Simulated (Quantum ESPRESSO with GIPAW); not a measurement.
# CH₄N₂S: which site gives which ¹H line

CH₄N₂S (space group Pmc2₁, No. 26). The magnetic shielding tensors come from a GIPAW calculation (PBEsol, Quantum ESPRESSO), after the atoms had been relaxed in the given cell. Shifts (zero: tetramethylsilane) follow from the shieldings by a line fitted to 11 measured values of other solids, which scatter about it by 0.6 ppm. The spectrum is drawn from the tensors for spinning at 30 kHz in 18.8 T, with lines 0.50 ppm wide; couplings between nuclei are left out.

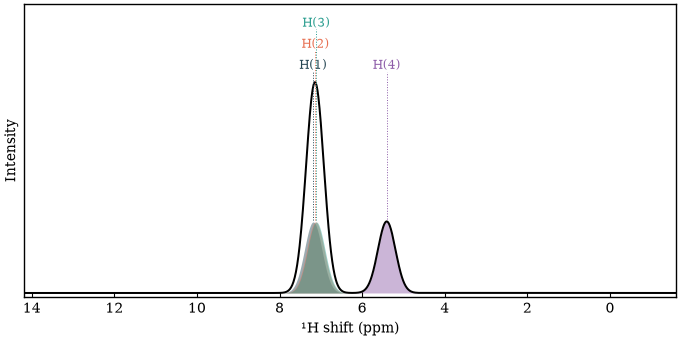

```
site       neighbours  atoms in the computed cell  shift (ppm)
H(1)  one N at 1.03 Å                           4         7.19
H(2)  one N at 1.03 Å                           4         7.13
H(3)  one N at 1.03 Å                           4         7.11
H(4)  one N at 1.03 Å                           4         5.41
```

Each line's area counts the atoms of its site, here 1 : 1 : 1 : 1 from left to right. H(4) is the most shielded site and therefore stands farthest to the right. H(2) and H(3) lie 0.02 ppm apart, less than the width of the lines, and run into one. Whether CH₄N₂S takes this structure at room conditions isn't tested here.

Measured cost of this study's runs, whether or not they are used above (PBEsol, H4CSN2, 32 atoms, k-mesh 3×4×3, cutoff 55 Ry), all on 4 MPI ranks of Arm Neoverse V2, shared host:

| program | run | wall time |
| --- | --- | --- |
| Quantum ESPRESSO | SCF | 76 s |
| Quantum ESPRESSO's gipaw.x | NMR shieldings | 15 min |

Each time is that of one step. Some steps read the files of earlier runs, which need not all be listed here.

[This study's Quantum ESPRESSO runs used a patched development version (8.0dev).]
